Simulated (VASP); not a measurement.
# Where the states of BaZrO₃ lie

BaZrO₃ (space group Pm3̄m, No. 221), a = 4.214 Å. Calculated in VASP with the r²SCAN functional (9 × 9 × 9 k-points). The cell was relaxed with r²SCAN. Zero is the top of the valence band.

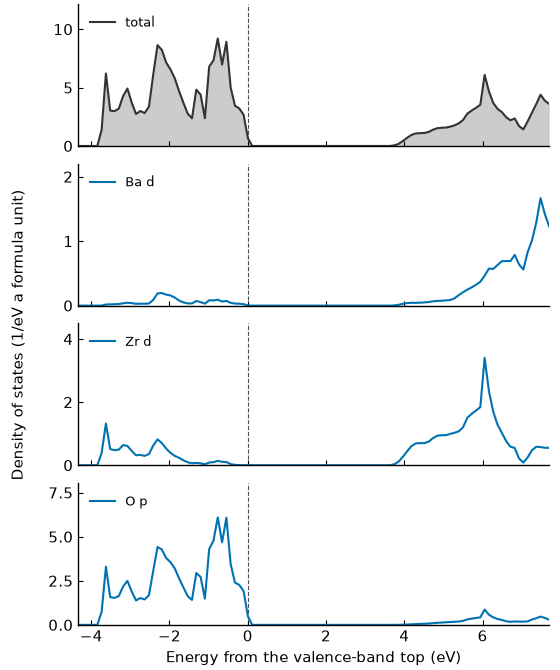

On the mesh of the run the filled and the empty states are 3.70 eV apart. A run along a band path gives 3.66 eV. The filled states reach without a break from zero down to about −3.7 eV and hold 18 electrons a formula unit; taken together they are mostly O p (about 60 %). The run's other 22 electrons a formula unit lie deeper. In the first eV above the gap the states are mostly Zr d (about 65 %). Gaps from r²SCAN tend to fall short of measured ones. The curves by orbital and the shares of the total count only what lies inside spheres round the atoms; the rest lies between them.

Measured cost: 26 s on 4 MPI ranks of Intel Xeon 6975P-C (Granite Rapids), shared host (VASP, SCF and DOS, r2SCAN, BaZrO3, 5 atoms, k-mesh 9×9×9, cutoff 520 eV).
